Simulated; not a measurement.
MoS$_{2}$: single-point calculation

MoS$_{2}$ (6 atoms in the cell), computed with DFT PBE+D3(BJ), scalar-relativistic, plane waves, PAW, spin-polarised.

The structure derives from an entry of the Crystallography Open Database.

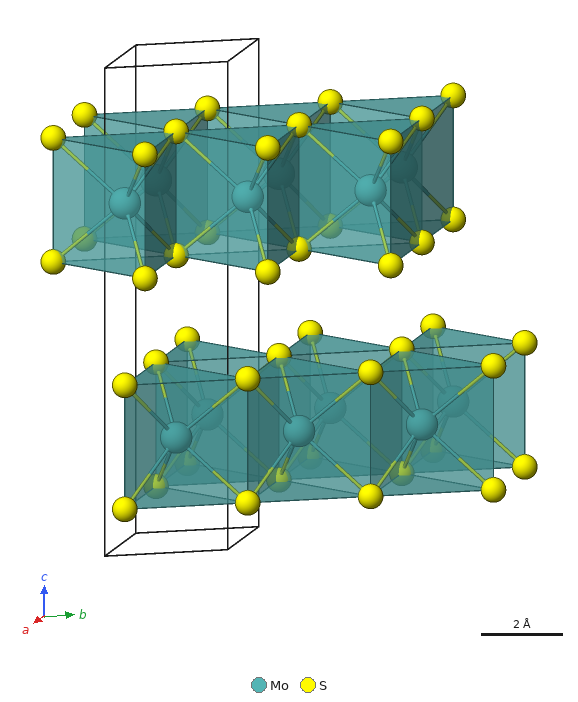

*The structure as given in the input (polyhedral view of the cell of the calculation, repeated 2 × 3 × 1, seen slightly off an axis; polyhedra are completed across the faces of the cell). An atom can appear more than once, as a periodic image.*

The input:
```yaml
crystal:
  lattice:
    - [3.169, 0.0, 0.0]
    - [-1.5845, 2.7444345046, 0.0]
    - [0.0, 0.0, 12.324]
  atoms:
    - { symbol: Mo, position: [0.3333333333, 0.6666666667, 0.25], spin: 1.0 }
    - { symbol: Mo, position: [0.6666666667, 0.3333333333, 0.75], spin: 1.0 }
    - { symbol: S, position: [0.3333333333, 0.6666666667, 0.623] }
    - { symbol: S, position: [0.6666666667, 0.3333333333, 0.123] }
    - { symbol: S, position: [0.3333333333, 0.6666666667, 0.877] }
    - { symbol: S, position: [0.6666666667, 0.3333333333, 0.377] }
basis:
  ecutwfc: 420
kpoints:
  mp_grid: { grid: [6, 6, 2] }
hamiltonian:
  xc: pbe
  dispersion: d3bj
scf:
  occupations: { method: gaussian, width: 0.1 }
  lower_state_search: "off"
output:
  forces: true
  stress: true
  eigenvalues: true
  populations: true
magnetization:
  spin_polarized: true
```

Run on 2 threads of AMD EPYC 7571, 16 GiB of memory available, shared host.

Command:
```bash
dft run input.yaml --threads 2 --pin off --max-ram 5120MiB --backend cpu --events-out ev --progress --plain --runs-dir out
```

What the program printed:
```
Engine: dft, x86_64-unknown-linux-gnu
Pseudopotentials: kind: paw
Pseudopotential: Mo, paw, valence charge 14, recommended cutoff 420 eV (normal), Mo.paw
Pseudopotential: S, paw, valence charge 6, recommended cutoff 420 eV (normal), S.paw
Functional definition: PBE
  parameter kappa = 0.804
  parameter beta = 0.06672455060314922
  exchange = pbe_x(kappa = kappa, mu = beta*pi^2/3)
  correlation = pbe_c(beta = beta)
Crystal: 6 atoms, lattice volume = 107.183 Å³
Basis set: ecut = 420 eV, 2081 PW (Γ), exchange–correlation on 48×48×180 points (8 copies of the dense FFT grid, shifted against one another)
Bands: 33, of which v1, the nominal top of the filled ones, is band 26 counted from 1 (25 counted from 0)
Symmetry: 24 space group operations
Space group: P63/mmc (ITA 194), of the structure as read, at distance tolerance 4.8e-5 Å
Magnetic group: BNS 194.263 (UNI 1493), of the structure as read, at distance tolerance 4.8e-5 Å
k-points: 14 of 72
Non-local potential: Mo, projectors of the file, l = 0: 3, l = 1: 2, l = 2: 2, l = 3: 1
Non-local potential: S, projectors of the file, l = 0: 2, l = 1: 2, l = 2: 2
PAW form: soft (Blöchl's): semilocal exchange-correlation on the pseudo side does not see the compensation charge
PAW one-centre angular grid: Mo, 590 points (default); XC on 64 Gauss nodes
PAW one-centre angular grid: S, 110 points (default); XC on 64 Gauss nodes
Initial density: superposition of atomic densities (chi_scale 0.1, normalization cell)
Starting moments: Σ|m| = 2 μB on 2 of 6 sites
Initial wavefunctions: pseudopotential atomic-orbital guess
Functional: x = pbe(κ = 0.804, μ = 0.2195149727645171), c = pbe(β = 0.06672455060314922)
SCF iter   1: F=—  HF=-13530.696008 eV  |F-HF|=—  |Δ(HF+E_count)|=         —  Δρ=6.66e-2 (↑6.66e-2 ↓3.19e-2)  dr2=1.30e1  dr2_m=7.45e-1  M=0.000 μB ∫|m|=0.445 μB  β_m=0.30  ethr=3.10e-3  ⟨swp⟩=6.3  Hψ=3967  notcnv=0
preconditioner: auto → Resta (q_TF=auto, 2.418 Å⁻¹)  ε∞=7.0  [insulator: Δε(μ)=0.426 eV  Ē_g=8.797 eV  σ=0.100 eV  W_gap=1.00  n_scr=26 (ndim 8)  ℏωp=21.5 eV  f_vac=0.001  D(μ)=0.00/eV (n_scr^D=0)  ε∞_Penn≈7.0]
spin=Collinear: Resta preconditioning applied to the charge; magnetization (m = ρ↑ − ρ↓) channel mixes plain (no charge-response kernel on spin).
SCF iter   2: F=—  HF=-13528.461511 eV  |F-HF|=—  |Δ(HF+E_count)|=    2.23e0  Δρ=3.46e-2 (↑3.46e-2 ↓2.02e-2)  dr2=2.00e0  dr2_m=3.70e-1  M=0.000 μB ∫|m|=0.421 μB  β_m=0.30  ethr=3.10e-3  ⟨swp⟩=2.9  Hψ=2037  notcnv=0  defer=39
SCF iter   3: F=—  HF=-13528.126396 eV  |F-HF|=—  |Δ(HF+E_count)|=   3.35e-1  Δρ=1.77e-2 (↑1.68e-2 ↓1.77e-2)  dr2=6.46e-1  dr2_m=1.91e-1  M=0.000 μB ∫|m|=0.363 μB  β_m=0.30  ethr=3.10e-3  ⟨swp⟩=2.4  Hψ=1515  notcnv=0  defer=39
SCF iter   4: F=—  HF=-13528.057648 eV  |F-HF|=—  |Δ(HF+E_count)|=   6.87e-2  Δρ=1.38e-2 (↑1.38e-2 ↓8.06e-3)  dr2=1.63e-1  dr2_m=1.04e-1  M=0.000 μB ∫|m|=0.285 μB  β_m=0.30  ethr=1.24e-3  ⟨swp⟩=2.4  Hψ=1538  notcnv=0  defer=40
SCF iter   5: F=—  HF=-13528.056657 eV  |F-HF|=—  |Δ(HF+E_count)|=   9.91e-4  Δρ=8.77e-3 (↑6.67e-3 ↓8.77e-3)  dr2=2.18e-2  dr2_m=5.60e-2  M=0.000 μB ∫|m|=0.235 μB  β_m=0.30  ethr=3.14e-4  ⟨swp⟩=2.2  Hψ=1448  notcnv=0  defer=40
SCF iter   6: F=—  HF=-13528.067276 eV  |F-HF|=—  |Δ(HF+E_count)|=   1.06e-2  Δρ=6.46e-3 (↑6.46e-3 ↓4.88e-3)  dr2=6.82e-3  dr2_m=3.12e-2  M=0.000 μB ∫|m|=0.187 μB  β_m=0.30  ethr=4.20e-5  ⟨swp⟩=2.1  Hψ=1343  notcnv=0  defer=40
SCF iter   7: F=—  HF=-13528.072706 eV  |F-HF|=—  |Δ(HF+E_count)|=   5.43e-3  Δρ=4.39e-3 (↑4.06e-3 ↓4.39e-3)  dr2=1.24e-3  dr2_m=1.74e-2  M=0.000 μB ∫|m|=0.151 μB  β_m=0.30  ethr=1.31e-5  ⟨swp⟩=2.3  Hψ=1334  notcnv=0  defer=40
Mixer restart at iter 7: flushing history
spin-set hold released at iteration 7 (site moments contracting): the magnetisation degrees of freedom join the quasi-Newton model from the next iteration; the mixer history was flushed
SCF iter   8: F=—  HF=-13528.076235 eV  |F-HF|=—  |Δ(HF+E_count)|=   3.53e-3  Δρ=3.18e-3 (↑3.16e-3 ↓3.18e-3)  dr2=3.80e-4  dr2_m=9.79e-3  M=0.000 μB ∫|m|=0.121 μB  β_m=0.65  ethr=2.38e-6  ⟨swp⟩=1.5  Hψ=1054  notcnv=0  defer=40
SCF iter   9: F=—  HF=-13528.081753 eV  |F-HF|=—  |Δ(HF+E_count)|=   5.52e-3  Δρ=6.95e-4 (↑1.36e-4 ↓6.95e-4)  dr2=1.37e-3  dr2_m=1.23e-4  M=0.000 μB ∫|m|=0.026 μB  β_m=0.56  ethr=7.31e-7  ⟨swp⟩=3.0  Hψ=1924  notcnv=0  defer=40
SCF iter  10: F=—  HF=-13528.081678 eV  |F-HF|=—  |Δ(HF+E_count)|=   7.48e-5  Δρ=2.27e-4 (↑2.27e-4 ↓1.98e-4)  dr2=1.43e-5  dr2_m=4.24e-5  M=0.000 μB ∫|m|=0.016 μB  β_m=0.78  ethr=7.31e-7  ⟨swp⟩=2.2  Hψ=1370  notcnv=0  defer=40
SCF iter  11: F=—  HF=-13528.081768 eV  |F-HF|=—  |Δ(HF+E_count)|=   8.98e-5  Δρ=5.05e-5 (↑4.20e-5 ↓5.05e-5)  dr2=3.23e-6  dr2_m=1.82e-6  M=0.000 μB ∫|m|=0.003 μB  β_m=0.89  ethr=2.75e-8  ⟨swp⟩=2.0  Hψ=1650  notcnv=0  defer=40
SCF iter  12: F=—  HF=-13528.081775 eV  |F-HF|=—  |Δ(HF+E_count)|=   6.84e-6  Δρ=5.87e-6 (↑5.87e-6 ↓5.85e-6)  dr2=2.60e-7  dr2_m=8.76e-9  M=0.000 μB ∫|m|=0.000 μB  β_m=0.95  ethr=6.21e-9  ⟨swp⟩=2.1  Hψ=1434  notcnv=0  defer=40
iter 13 did not close the SCF: its close was put off for a magnetic moment that had not settled (scf_convergence_deferred on its scf_iter line)
SCF iter  13: F=-13528.081775 eV  HF=-13528.081775 eV  |F-HF|=1.23e-8  |Δ(HF+E_count)|=   3.85e-7  Δρ=1.65e-6 (↑1.65e-6 ↓1.55e-6)  dr2=7.54e-9  dr2_m=1.57e-9  M=-0.000 μB ∫|m|=0.000 μB  β_m=0.97  ethr=1.92e-10  ⟨swp⟩=9.9  Hψ=4036  notcnv=0
iter 14 did not close the SCF: its close was put off for a magnetic moment that had not settled (scf_convergence_deferred on its scf_iter line)
SCF iter  14: F=-13528.081775 eV  HF=-13528.081775 eV  |F-HF|=1.67e-10  |Δ(HF+E_count)|=   1.63e-8  Δρ=3.19e-7 (↑2.86e-7 ↓3.19e-7)  dr2=1.13e-10  dr2_m=6.84e-11  M=-0.000 μB ∫|m|=0.000 μB  β_m=0.99  ethr=1.45e-11  ⟨swp⟩=1.1  Hψ=2447  notcnv=0
SCF iter  15: F=-13528.081775 eV  HF=-13528.081775 eV  |F-HF|=3.64e-12  |Δ(HF+E_count)|=  2.69e-10  Δρ=4.34e-8 (↑4.20e-8 ↓4.34e-8)  dr2=1.54e-12  dr2_m=1.35e-12  M=0.000 μB ∫|m|=0.000 μB  ethr=1.00e-12  ⟨swp⟩=1.0  Hψ=2405  notcnv=0
WARN: the starting moments were not kept: the SCF closed with an absolute magnetisation of 1.8e-6 μB, where they sum to 2 μB in size (2 sites). That is at most 0.1 of that sum. Measured as dr2_m measures the in/out step, that magnetisation stands 1.8e-13 eV from none, at or under the dr2_threshold of 1.0e-7 eV: it is no larger than a step whose dr2_m would equal this threshold. The system may hold no moment; this SCF shows only that its start led to no more than that. To try another start: raise the starting moments (crystal.atoms[].spin, magnetization.per_species, magnetization.initial_magnetization, or on a non-collinear deck that types none of these the spinor_matrix: blocks that start its atoms; where the total moment is fixed, keep their sum and leave initial_magnetization as it is; typed ones take the place of any that the run laid by itself, positive ones on a crystal's lanthanoids without a Hubbard term where scf.initial_density.shell_occupations: [] is typed) or, if the notice of its spin-set hold's release reads "site moments contracting" or "site moments show no strong build", lengthen the hold (scf.mixing.spin_hold: { on: { confirm: 4 } }). Each may lead to a state that holds a moment. A second SCF, from the converged charge density, with the starting moments and any scf.initial_density.shell_occupations laid on it anew, would have followed, and was not run: the deck does not ask for one (magnetization.retry_lost_moments is false, the default). To let it run, set magnetization.retry_lost_moments: true and run the deck again, where that key's refused combinations let it; where memory then withholds it, that run's warning says so.
SCF 1 converged in 15 iterations: F = -13528.081775 eV  dr2 = 1.54e-12
  greatest PAW one-centre occupation: 0.998 electrons in one spin orbital (limit 2), on the Mo atom at site 1 (counted from 0), in its partial waves of l = 0
```

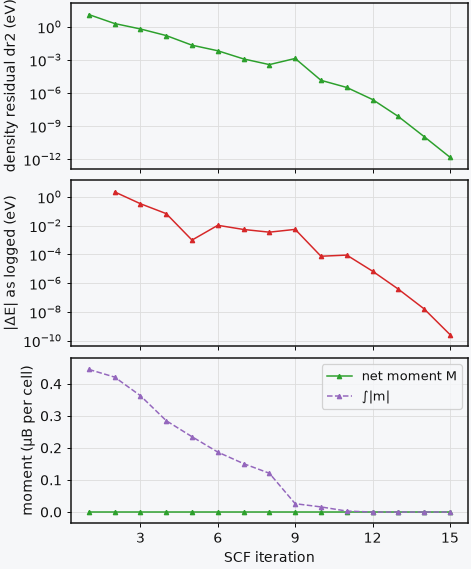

*Convergence of the self-consistent field: density residual dr2, size of the energy change and magnetic moment against the SCF iteration.*

The residual comes down, with one marked jump up, by a factor of about 4, at step 9. The net moment stays at 0.0 μB per cell, and ∫|m| falls to zero.

```
SCF converged after 15 iterations
Magnetization: 0.0000 μB (26.0000 up, 26.0000 down)
Absolute magnetization: 0.0000 μB (∫|ρ↑−ρ↓|, with the PAW one-centre terms)
Spin contamination: 0.0000 ħ² per cell (⟨S²⟩ above its minimum at these occupations)
Per-site moments (μB) at R_I (Å): [(8.947467659914154e-8, 0.9931924662596011), (8.947467668772528e-8, 0.9931924662596008), (8.52757096276763e-9, 0.9931924662596013), (8.527571045240214e-9, 0.9931924662596011), (8.52757094366835e-9, 0.9931924662596008), (8.527570995489628e-9, 0.9931924662596011)]
Free energy (F): -13528.081775 eV
Harris-Foulkes:  -13528.081775 eV  (|F-HF|=3.64e-12)
Internal energy: -13528.081775 eV  (E = F + TS)
E sigma→0 (E₀):  -13528.081775 eV
Fermi energy:    11.329751 eV
--- Per-component energies (eV) ---
  E_band       = -312.441037
  E_kinetic    = 1312.080102
  E_local      = -3923.167807  (includes V_loc(G=0)·N_el)
  E_nonlocal   = 398.377078
  E_hartree    = 1508.574017
  E_xc         = -757.133491
  E_vxc        = -810.200047  (∫ρ·V_xc dr)
  E_paw        = -8803.054138  (= ΣΔE_a)
  E_vpaw       = -306.678505  (= ΣTr[D̂ρ^β])
  E_aug_tail   = 0.000083  (compensation charges beyond the density's cutoff)
  E_ewald      = -3261.216446
  E_disp       = -2.541173  (pairwise vdW)
  E_smearing   = -0.000000  (= −TS)
  E_closure    = 0.000000  (closes the sum)
  Σ components = -13528.081775   (vs F -13528.081775, Δ=0.00e0)
--- Forces (eV/Å), atoms counted from 1 ---
  atom   1  Mo    -0.00000000    -0.00000000     0.00000000
  atom   2  Mo     0.00000000     0.00000000     0.00000000
  atom   3  S     -0.00000000     0.00000000     0.05796790
  atom   4  S      0.00000000    -0.00000000     0.05796790
  atom   5  S      0.00000000     0.00000000    -0.05796790
  atom   6  S      0.00000000    -0.00000000    -0.05796790
  max |Σ_I F_I| component: 1.39e-17 eV/Å
--- Stress (GPa, compression-positive) ---
       -2.063283       0.000000      -0.000000
        0.000000      -2.063283       0.000000
       -0.000000       0.000000      -1.607031
  P = ⅓ Tr σ = -1.9112 GPa (-19.112 kbar)
--- Band table (eV; the first three rows and the last of 28) ---
  k-point 0 ↑: bands = ["-50.6199", "-50.6199", "-24.7684", "-24.7682", "-24.5432", "-24.5432", "-24.5432", "-24.5432", "-4.0584", "-3.7889", "-2.8462", "-2.4041", "4.0385", "5.0722", "7.4101", "7.6258", "7.6258", "7.6391", "7.6391", "8.7203", "8.7203", "8.7669", "8.7669", "9.7117", "9.7496", "10.8968", "12.9944", "12.9944", "13.0224", "13.0224", "13.1603", "13.1603", "13.3324"]
  k-point 1 ↑: bands = ["-50.6199", "-50.6199", "-24.7683", "-24.7683", "-24.5432", "-24.5432", "-24.5432", "-24.5432", "-3.9439", "-3.9439", "-2.6076", "-2.6076", "4.4743", "4.4743", "7.6324", "7.6324", "7.6324", "7.6324", "8.3360", "8.3360", "8.7436", "8.7436", "8.7436", "8.7436", "10.6303", "10.6303", "12.9998", "12.9998", "12.9998", "12.9998", "13.2545", "13.2545", "13.2545"]
  k-point 2 ↑: bands = ["-50.6100", "-50.6100", "-24.7488", "-24.7487", "-24.6423", "-24.6423", "-24.5658", "-24.5658", "-3.6535", "-3.3923", "-2.6532", "-2.2624", "4.4725", "5.4682", "6.7564", "6.8346", "6.9032", "7.6223", "8.0252", "8.0603", "8.1566", "8.2176", "8.8399", "9.7099", "9.7325", "10.1259", "12.3855", "12.7494", "12.7590", "12.9532", "12.9694", "13.0605", "13.5316"]
  k-point 13 ↓: bands = ["-50.5753", "-50.5753", "-24.8352", "-24.8352", "-24.7908", "-24.7908", "-24.6798", "-24.6798", "-1.7385", "-1.7385", "-1.6844", "-1.6844", "4.7687", "4.7687", "5.5569", "5.5569", "6.1256", "6.1256", "6.4708", "6.4708", "7.4689", "7.4689", "8.0256", "8.0256", "10.2018", "10.2018", "11.9456", "11.9456", "13.1987", "13.1987", "13.7707", "13.7707", "15.0572"]
--- Löwdin populations: 6 sites ---
  site symbol       q [e]    m [muB]
     0     Mo     13.6785     0.0000
     1     Mo     13.6785     0.0000
     2      S      6.0612    -0.0000
     3      S      6.0612    -0.0000
     4      S      6.0612    -0.0000
     5      S      6.0612    -0.0000
  spilling = 0.007656 (of n_electrons = 52.000000)
```

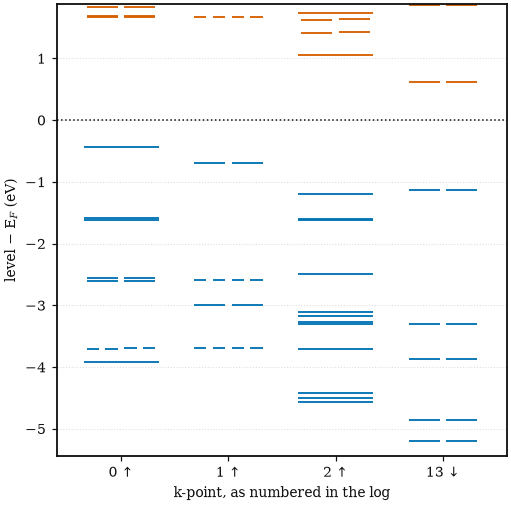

*Kohn–Sham levels near the Fermi level (dotted) at the few k-points that the log prints; levels within 0.02 eV of each other stand side by side.*

Among these points the highest filled and lowest empty levels are 1.05 eV apart; the gap on the full mesh, 0.89 eV, has an edge at a point that isn't printed.

Summary:

```tsv
quantity	value
outcome	converged
space group (tolerance 0.01 Å)	P6₃/mmc (194)
electrons treated	52
free energy	−13528.0818 eV
Fermi energy	11.330 eV
gap on the k-point mesh	0.89 eV
net moment of the cell	0.00 μB
integrated absolute moment	0.00 μB
pressure	−1.91 GPa
largest force (length of the vector)	0.058 eV/Å
wall time	16 s (CPU time 29 s)
peak memory	0.47 GiB
```

Notes:

Warnings of the run: some starting moments were not kept.
